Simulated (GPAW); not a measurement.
# Electron bands of Si

Si in the hexagonal space group P6₃/mmc, with a = 3.831 Å and c = 6.333 Å. The plot shows bands taken from an LDA calculation by GPAW (a plane-wave cutoff of 450 eV). Dots are the computed points. Zero is the top of the valence band.

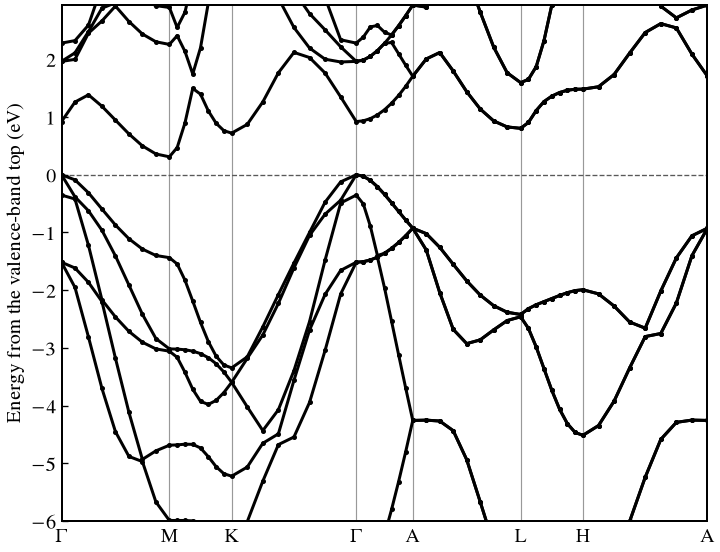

## Exercises

1. Where on the path is the highest filled state?
2. Where is the bottom of the conduction band?
3. Is the gap on this path direct, and how large is it?

## Answers

1. At Γ.
2. At M.
3. Indirect, 0.31 eV; the smallest vertical gap is 0.92 eV.

Gaps from LDA tend to fall short of measured ones, often by a third or more. This is not the usual form of Si, which has the space group Fd3̄m.

Measured cost of this study's runs, whether or not they are used above (GPAW, LDA, Si, 4 atoms, cutoff 450 eV), all on 4 MPI ranks of Arm Neoverse V1, shared host:

| run | k-mesh | wall time |
| --- | --- | --- |
| SCF | 6×6×4 | 5.2 s |
| bands | – | 8.7 s |

Each time is that of one step. Some steps read the files of earlier runs, which need not all be listed here.
